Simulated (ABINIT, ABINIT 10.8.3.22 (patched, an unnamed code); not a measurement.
# BeSe (F-43m): G0W0 on several meshes in ABINIT

Wanted: mesh dependence and cost of G0W0 for BeSe (F-43m).

Main program and level: ABINIT 10.8.3.22 (patched build); PBE and many-body steps on it, plane waves.

The database entry behind the starting cell differs from later determinations by our own check (about 1.3 % short), so it need not match the best structure at ambient conditions.

## 1. Set-up

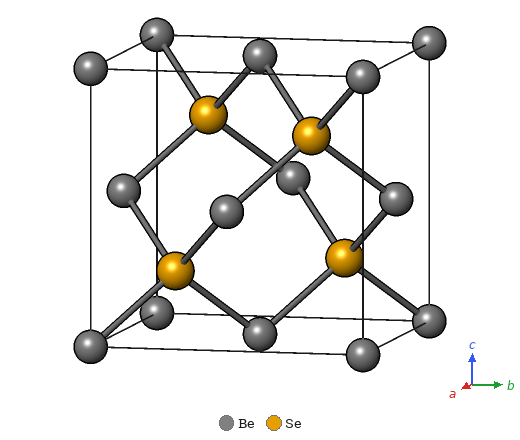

The starting structure, seen slightly off an axis (beryllium grey, selenium orange). This picture shows the conventional cell, with its axes. Bonds to atoms that aren't drawn are left out. Some periodic images of atoms are drawn too.

The cell and positions come from the Crystallography Open Database and are kept as given unless a step says otherwise.

## 2. Empty states on the mesh, 4×4×4 mesh, 91 bands

This step: ABINIT 10.8.3.22 (patched build); DFT, PBE, plane waves, norm-conserving pseudopotentials.

The sums over transitions need many empty states on a uniform mesh; this step solves for them.

run.abi

```
acell 3*1.0 Angstrom
rprim 
  -0.000000000000 2.535000000000 2.535000000000
  2.535000000000 0.000000000000 2.535000000000
  2.535000000000 2.535000000000 -0.000000000000
ntypat 2
znucl 4 34
natom 2
typat 1 2
xred 
  0.000000000000 0.000000000000 0.000000000000
  0.250000000000 0.250000000000 0.250000000000
pp_dirpath "pseudos"
pseudos "Be.upf, Se.upf"
ecut 39
ngkpt 4 4 4
nshiftk 1
shiftk 0 0 0
kptopt 1
chksymbreak 0
iscf -2
irdden 1
istwfk *1
nband 91
nbdbuf 8
tolwfr 1e-09
nstep 60
prtvol 0
indata_prefix "in"
outdata_prefix "out"
tmpdata_prefix "tmp"
```

The run is started by

```console
$ abinit run.abi > log
```

Numbers of over 12 decimals in the logs are rounded to 6 here.

What it wrote:

```text
.Version 10.8.3.22 of ABINIT. v10.8.2 released Aug 2026.

 Symmetries : space group F-4 3 m (#216); Bravais cF (face-center cubic)
[... echo of the input left out ...]
== DATASET  1 ==================================================================
-   mpi_nproc: 1, omp_nthreads: -1 (-1 if OMP is not activated)

--- !DatasetInfo
iteration_state: {dtset: 1, }
dimensions: {natom: 2, nkpt: 8, mband: 91, nsppol: 1, nspinor: 1, nspden: 1, mpw: 2637, }
cutoff_energies: {ecut:  39.0, pawecutdg:  -1.0, }
[...]
3.40778    3.40778    3.43619    3.43619    3.43619    3.61448    3.61448    3.61765
   3.61765    3.61765    3.70967    3.70967    3.70967    3.82216    3.82365    3.82843
   3.82917    3.83013    3.84854
 prteigrs : prtvol=0 or 1, do not print more k-points.

== END DATASET(S) ==============================================================
================================================================================

 -outvars: echo values of variables after computation  --------
            nband          91
             nkpt           8
          spgroup         216
 [... the other variables as echoed above ...]

 Calculation completed.
```

It took 47 s on 1 MPI rank of Arm Neoverse V1, shared host; peak memory 0.09 GiB.

Numbers from this step:

```yaml
gap: 2.536 eV
k_of_the_valence_top: 0, 0, 0
k_of_the_conduction_bottom: 0.5, 0.5, 0
least_direct_gap: 4.698 eV
k_points_computed: 8
lowest_point_of_the_top_converged_band_above_the_valence_top: 89.3829 eV
```

On this mesh the gap is 2.536 eV.

The density comes from a self-consistent run that is not shown.

## 3. Screening, 4×4×4 mesh, 40 bands, screening to 114.3 eV

The RPA dielectric matrix is built and inverted for each q.

This step: RPA screening on PBE, plane waves, norm-conserving pseudopotentials.

Edit run.abi of step 2 so:

```diff
@@ -20,10 +20,11 @@
 chksymbreak 0
-iscf -2
-irdden 1
 istwfk *1
-nband 91
-nbdbuf 8
-tolwfr 1e-09
-nstep 60
-prtvol 0
+occopt 1
+irdwfk 1
+optdriver 3
+nband 40
+ecuteps 4.2
+inclvkb 2
+awtr 1
+symchi 1
 indata_prefix "in"
```

The run is started by

```console
$ abinit run.abi > log
```

What it wrote:

```text
.Version 10.8.3.22 of ABINIT. v10.8.2 released Aug 2026.

 Symmetries : space group F-4 3 m (#216); Bravais cF (face-center cubic)
[... echo of the input left out ...]
== DATASET  1 ==================================================================
-   mpi_nproc: 1, omp_nthreads: -1 (-1 if OMP is not activated)

--- !DatasetInfo
iteration_state: {dtset: 1, }
dimensions: {natom: 2, nkpt: 8, mband: 40, nsppol: 1, nspinor: 1, nspden: 1, mpw: 2637, }
cutoff_energies: {ecut:  39.0, pawecutdg:  -1.0, }
electrons: {nelect:   2.00000000E+01, charge:   0.00000000E+00, occopt:   1.00000000E+00, tsmear:   1.00000000E-02, }

 SCREENING: Calculation of the susceptibility and dielectric matrices

 Based on a program developped by R.W. Godby, V. Olevano, G. Onida, and L. Reining.
 Incorporated in ABINIT by V. Olevano, G.-M. Rignanese, and M. Torrent.
.Using double precision arithmetic ; gwpc =  8

[... cell and pseudopotentials left out ...]
--------------------------------------------------------------------------------

 ==== K-mesh for the wavefunctions ====
 Number of points in the irreducible wedge :     8
[... list of points left out ...]
 Together with 24 symmetry operations and time-reversal symmetry
 yields    64 points in the full Brillouin Zone.

 ==== Q-mesh for the screening function ====
 Number of points in the irreducible wedge :     8
[... list of points left out ...]
 Together with 24 symmetry operations and time-reversal symmetry
 yields    64 points in the full Brillouin Zone.

 setmesh: FFT mesh size selected  =    25x   25x   25
          total number of points  =        15625

 vcoul_init : cutoff-mode = AUXILIARY_FUNCTION
 q-points for optical limit:   1
     1)      0.000010    0.000020    0.000030

- screening: taking advantage of time-reversal symmetry
- Maximum band index for partially occupied states nbvw = 10
- Remaining bands to be divided among processors   nbcw = 30
- Number of bands treated by each node ~30

 Number of electrons calculated from density =   20.0000; Expected =   20.0000
 average of density, n =  0.090964
 r_s =    1.3794
 omega_plasma =   29.0931 [eV]

 calculating chi0 at frequencies [eV] :
  1    0.000000E+00    0.000000E+00
  2    0.000000E+00    2.909312E+01

--------------------------------------------------------------------------------
  q-point number  1        q = ( 0.000000, 0.000000, 0.000000) [r.l.u.]
--------------------------------------------------------------------------------
[... chi0 elements left out ...]
 For q-point:  0.000010 0.000020 0.000030
  dielectric constant =   6.8958
  dielectric constant without local fields =   7.8753

  Average fulfillment of the sum rule on Im[epsilon] for q-point    1 :     40.19  [%]
[... wings left out ...]
  q-point number  2        q = ( 0.250000, 0.000000, 0.000000) [r.l.u.]
--------------------------------------------------------------------------------
[... chi0 elements left out ...]
  Average fulfillment of the sum rule on Im[epsilon] for q-point    2 :     51.61  [%]

 [... 6 further q-points ...]
```

It took 15 s on 1 MPI rank; peak memory 0.16 GiB.

This step gave:

```yaml
eps_infinity_with_local_fields_on_this_mesh_along_the_program_s_q_direction: 6.896
the_same_without_local_fields: 7.875
plasma_frequency: 29.09 eV
plane_waves_in_the_screening_matrix: 89
```

Local fields lower ε∞ by 12 %. On a Γ-centred mesh this coarse the value itself is usually too large, while a short band sum pulls it down.

## 4. 4×4×4

The self-energy is evaluated for the states that the input lists, and the levels follow from it, in one-shot runs by the linearised quasiparticle equation.

This step: G0W0 on PBE, plane waves, norm-conserving pseudopotentials.

Edit run.abi of step 3 so:

```diff
@@ -23,8 +23,17 @@
 irdwfk 1
-optdriver 3
+optdriver 4
 nband 40
+gwcalctyp 0
+ecutsigx 39
+symsigma 1
+nkptgw 2
+kptgw 
+  0.0000000000 0.0000000000 0.0000000000
+  0.5000000000 0.5000000000 0.0000000000
+bdgw 
+  8 14
+  9 12
 ecuteps 4.2
-inclvkb 2
-awtr 1
-symchi 1
+irdscr 1
+ppmodel 1
 indata_prefix "in"
```

The run is started by

```console
$ abinit run.abi > log
```

What it wrote:

```text
.Version 10.8.3.22 of ABINIT. v10.8.2 released Aug 2026.

 Symmetries : space group F-4 3 m (#216); Bravais cF (face-center cubic)
[... echo of the input left out ...]
== DATASET  1 ==================================================================
-   mpi_nproc: 1, omp_nthreads: -1 (-1 if OMP is not activated)

--- !DatasetInfo
iteration_state: {dtset: 1, }
dimensions: {natom: 2, nkpt: 8, mband: 40, nsppol: 1, nspinor: 1, nspden: 1, mpw: 2637, }
cutoff_energies: {ecut:  39.0, pawecutdg:  -1.0, }
electrons: {nelect:   2.00000000E+01, charge:   0.00000000E+00, occopt:   1.00000000E+00, tsmear:   1.00000000E-02, }

 SIGMA: Calculation of the GW corrections

 Based on a program developped by R.W. Godby, V. Olevano, G. Onida, and L. Reining.
 Incorporated in ABINIT by V. Olevano, G.-M. Rignanese, and M. Torrent.
.Using double precision arithmetic ; gwpc =  8

[... cell and pseudopotentials left out ...]
--------------------------------------------------------------------------------

 ==== K-mesh for the wavefunctions ====
 Number of points in the irreducible wedge :     8
[... list of points left out ...]
 Together with 24 symmetry operations and time-reversal symmetry
 yields    64 points in the full Brillouin Zone.

 ==== Q-mesh for screening function ====
 Number of points in the irreducible wedge :     8
[... list of points left out ...]
 Together with 24 symmetry operations and time-reversal symmetry
 yields    64 points in the full Brillouin Zone.

 vcoul_init : cutoff-mode = AUXILIARY_FUNCTION
 q-points for optical limit:   1
     1)      0.000010    0.000020    0.000030
 setmesh: FFT mesh size selected  =    40x   40x   40
          total number of points  =        64000

 Number of electrons calculated from density =   20.0000; Expected =   20.0000
 average of density, n =  0.090964
 r_s =    1.3794
 omega_plasma =   29.0931 [eV]

 === KS Band Gaps ===
  >>>> For spin  1
   Minimum direct gap =   4.6980 [eV], located at k-point      :   0.0000  0.0000  0.0000
   Fundamental gap    =   2.5364 [eV], Top of valence bands at :   0.0000  0.0000  0.0000
                                       Bottom of conduction at :   0.5000  0.5000  0.0000
 SIGMA fundamental parameters:
 PLASMON POLE MODEL  1
 number of plane-waves for SigmaX                 2637
 number of plane-waves for SigmaC and W             89
 number of plane-waves for wavefunctions          2637
 number of bands                                    40
 number of independent spin polarizations            1
 number of spinorial components                      1
 number of k-points in IBZ                           8
 number of q-points in IBZ                           8
 number of symmetry operations                      24
 number of k-points in BZ                           64
 number of q-points in BZ                           64
 number of frequencies for dSigma/dE                 9
 frequency step for dSigma/dE [eV]                0.25
 number of omega for Sigma on real axis              0
 max omega for Sigma on real axis  [eV]           0.00
 zcut for avoiding poles [eV]                     0.10

 EPSILON^-1 parameters (SCR file):
 dimension of the eps^-1 matrix on file             89
 dimension of the eps^-1 matrix used                89
 number of plane-waves for wavefunctions          2637
 number of bands                                    40
 number of q-points in IBZ                           8
 number of frequencies                               2
 number of real frequencies                          1
 number of imag frequencies                          1

 matrix elements of self-energy operator (all in [eV])

 Perturbative Calculation

--- !SelfEnergy_ee
iteration_state: {dtset: 1, }
kpoint     : [   0.000,    0.000,    0.000, ]
spin       : 1
KS_gap     :    4.698
QP_gap     :    6.422
Delta_QP_KS:    1.724
data: !SigmaeeData |
     Band     E0 <VxcDFT>   SigX SigC(E0)      Z dSigC/dE  Sig(E)    E-E0       E
        8   4.095 -14.348 -18.023   2.201   0.813  -0.230 -15.546  -1.199   2.896
        9   4.095 -14.348 -18.023   2.201   0.813  -0.230 -15.546  -1.199   2.896
       10   4.095 -14.348 -18.023   2.201   0.813  -0.230 -15.546  -1.199   2.896
       11   8.793 -12.390  -7.761  -3.988   0.820  -0.219 -11.864   0.526   9.318
       12   9.119 -10.924  -5.780  -3.957   0.817  -0.224  -9.954   0.969  10.088
       13   9.119 -10.924  -5.780  -3.957   0.817  -0.224  -9.954   0.969  10.088
       14   9.119 -10.924  -5.780  -3.957   0.817  -0.224  -9.954   0.969  10.088

--- !SelfEnergy_ee
iteration_state: {dtset: 1, }
kpoint     : [   0.500,    0.500,    0.000, ]
spin       : 1
KS_gap     :    5.347
QP_gap     :    7.062
Delta_QP_KS:    1.715
data: !SigmaeeData |
     Band     E0 <VxcDFT>   SigX SigC(E0)      Z dSigC/dE  Sig(E)    E-E0       E
        9   1.285 -12.815 -17.053   2.689   0.799  -0.251 -14.053  -1.238   0.047
       10   1.285 -12.815 -17.053   2.689   0.799  -0.251 -14.053  -1.238   0.047
       11   6.631  -9.438  -5.262  -3.601   0.829  -0.206  -8.961   0.477   7.108
       12   8.295 -10.266  -5.601  -3.736   0.824  -0.213  -9.500   0.766   9.061

== END DATASET(S) ==============================================================
================================================================================

 -outvars: echo values of variables after computation  --------
           etotal      0.0000000000E+00
            nband          40
             nkpt           8
          spgroup         216
 [... the other variables as echoed above ...]

 Calculation completed.
```

Elapsed: 5.1 s, on 1 MPI rank; peak memory 0.18 GiB.

Numbers from this step:

* G0W0 gap on the points computed: 4.212 eV
* starting gap on the mesh: 2.536 eV
* k of the valence top: 0, 0, 0
* k of the conduction bottom: 0.5, 0.5, 0
* Z at the valence top: 0.813
* Z at the conduction bottom: 0.829
* least direct G0W0 gap on the computed points: 6.422 eV

The gap on the mesh goes from 2.54 eV to 4.21 eV, a correction of +1.68 eV.

## 5. Empty states on the mesh, 6×6×6 mesh, 44 bands

This step: DFT, PBE, plane waves, norm-conserving pseudopotentials.

Edit run.abi of step 4 so:

```diff
@@ -15,3 +15,3 @@
 ecut 39
-ngkpt 4 4 4
+ngkpt 6 6 6
 nshiftk 1
@@ -20,20 +20,10 @@
 chksymbreak 0
+iscf -2
+irdden 1
 istwfk *1
-occopt 1
-irdwfk 1
-optdriver 4
-nband 40
-gwcalctyp 0
-ecutsigx 39
-symsigma 1
-nkptgw 2
-kptgw 
-  0.0000000000 0.0000000000 0.0000000000
-  0.5000000000 0.5000000000 0.0000000000
-bdgw 
-  8 14
-  9 12
-ecuteps 4.2
-irdscr 1
-ppmodel 1
+nband 44
+nbdbuf 4
+tolwfr 1e-09
+nstep 60
+prtvol 0
 indata_prefix "in"
```

The run is started by

```console
$ abinit run.abi > log
```

What it wrote:

```text
.Version 10.8.3.22 of ABINIT. v10.8.2 released Aug 2026.

 Symmetries : space group F-4 3 m (#216); Bravais cF (face-center cubic)
[... echo of the input left out ...]
== DATASET  1 ==================================================================
-   mpi_nproc: 1, omp_nthreads: -1 (-1 if OMP is not activated)

--- !DatasetInfo
iteration_state: {dtset: 1, }
dimensions: {natom: 2, nkpt: 16, mband: 44, nsppol: 1, nspinor: 1, nspden: 1, mpw: 2637, }
cutoff_energies: {ecut:  39.0, pawecutdg:  -1.0, }
[...]
1.37494    1.37494    1.37494    1.43915    1.43915    1.44220    1.44220    1.44220
   1.80450    1.84153    1.84153    1.84153    1.97036    1.97036    1.97036    2.01166
   2.01166    2.03946    2.03946    2.03947
 prteigrs : prtvol=0 or 1, do not print more k-points.

== END DATASET(S) ==============================================================
================================================================================

 -outvars: echo values of variables after computation  --------
            nband          44
             nkpt          16
          spgroup         216
 [... the other variables as echoed above ...]

 Calculation completed.
```

Run time: 36 s. Hardware: 1 MPI rank; peak memory 0.08 GiB.

Numbers from this step:

| Quantity | Value |
| --- | --- |
| gap | 2.536 eV |
| k of the valence top | 0, 0, 0 |
| k of the conduction bottom | 0.5, 0.5, 0 |
| least direct gap | 4.698 eV |
| k points computed | 16 |
| lowest point of the top converged band, above the valence top | 44.79 eV |

On this mesh the gap is 2.536 eV.

## 6. Screening, 6×6×6 mesh, 40 bands, screening to 114.3 eV

This step: RPA screening on PBE, plane waves, norm-conserving pseudopotentials.

Edit run.abi of step 5 so:

```diff
@@ -20,10 +20,11 @@
 chksymbreak 0
-iscf -2
-irdden 1
 istwfk *1
-nband 44
-nbdbuf 4
-tolwfr 1e-09
-nstep 60
-prtvol 0
+occopt 1
+irdwfk 1
+optdriver 3
+nband 40
+ecuteps 4.2
+inclvkb 2
+awtr 1
+symchi 1
 indata_prefix "in"
```

The run is started by

```console
$ abinit run.abi > log
```

What it wrote:

```text
.Version 10.8.3.22 of ABINIT. v10.8.2 released Aug 2026.

 Symmetries : space group F-4 3 m (#216); Bravais cF (face-center cubic)
[... echo of the input left out ...]
== DATASET  1 ==================================================================
-   mpi_nproc: 1, omp_nthreads: -1 (-1 if OMP is not activated)

--- !DatasetInfo
iteration_state: {dtset: 1, }
dimensions: {natom: 2, nkpt: 16, mband: 40, nsppol: 1, nspinor: 1, nspden: 1, mpw: 2637, }
cutoff_energies: {ecut:  39.0, pawecutdg:  -1.0, }
electrons: {nelect:   2.00000000E+01, charge:   0.00000000E+00, occopt:   1.00000000E+00, tsmear:   1.00000000E-02, }

 SCREENING: Calculation of the susceptibility and dielectric matrices

 Based on a program developped by R.W. Godby, V. Olevano, G. Onida, and L. Reining.
 Incorporated in ABINIT by V. Olevano, G.-M. Rignanese, and M. Torrent.
.Using double precision arithmetic ; gwpc =  8

[... cell and pseudopotentials left out ...]
--------------------------------------------------------------------------------

 ==== K-mesh for the wavefunctions ====
 Number of points in the irreducible wedge :    16
[... list of points left out ...]
 Together with 24 symmetry operations and time-reversal symmetry
 yields   216 points in the full Brillouin Zone.

 ==== Q-mesh for the screening function ====
 Number of points in the irreducible wedge :    16
[... list of points left out ...]
 Together with 24 symmetry operations and time-reversal symmetry
 yields   216 points in the full Brillouin Zone.

 setmesh: FFT mesh size selected  =    25x   25x   25
          total number of points  =        15625

 vcoul_init : cutoff-mode = AUXILIARY_FUNCTION
 q-points for optical limit:   1
     1)      0.000010    0.000020    0.000030

- screening: taking advantage of time-reversal symmetry
- Maximum band index for partially occupied states nbvw = 10
- Remaining bands to be divided among processors   nbcw = 30
- Number of bands treated by each node ~30

 Number of electrons calculated from density =   20.0000; Expected =   20.0000
 average of density, n =  0.090964
 r_s =    1.3794
 omega_plasma =   29.0931 [eV]

 calculating chi0 at frequencies [eV] :
  1    0.000000E+00    0.000000E+00
  2    0.000000E+00    2.909312E+01

--------------------------------------------------------------------------------
  q-point number  1        q = ( 0.000000, 0.000000, 0.000000) [r.l.u.]
--------------------------------------------------------------------------------
[... chi0 elements left out ...]
 For q-point:  0.000010 0.000020 0.000030
  dielectric constant =   5.8546
  dielectric constant without local fields =   6.7280

  Average fulfillment of the sum rule on Im[epsilon] for q-point    1 :     40.28  [%]
[... wings left out ...]
  q-point number  2        q = ( 0.166667, 0.000000, 0.000000) [r.l.u.]
--------------------------------------------------------------------------------
[... chi0 elements left out ...]
  Average fulfillment of the sum rule on Im[epsilon] for q-point    2 :     54.27  [%]

 [... 14 further q-points ...]
```

Elapsed: 92 s, on 1 MPI rank; peak memory 0.25 GiB.

This step gave:

```yaml
eps_infinity_with_local_fields_on_this_mesh_along_the_program_s_q_direction: 5.855
the_same_without_local_fields: 6.728
plasma_frequency: 29.09 eV
plane_waves_in_the_screening_matrix: 89
```

(Part 1 of 2 ends here.)

[Paths, hosts, dates, memory and timing lines, banners, echoed tables and standing remarks are left out of the program output.]

[Logs are printed without paths, hosts, clocks, repeated set-up lines and the standing remarks that a program may print on its own settings, such as how far it seeks lower states.]

[Runs of the session that timed out or met a known fault of the program may be left out.]

[Hosts, paths, dates, database ids (printed as entryN), source tags and the programs' standing remarks are cut or masked in the printed files.]

[G0W0 gaps are taken among the corrected bands and points alone; a level outside them can change the order at an edge.]

[Where the unnamed code stands beside ABINIT at settings called matched, ABINIT's density can come from a denser mesh and the files from another edition; pairs whose starting gaps differed by over 0.03 eV were left out, so agreement reads better than it is.]
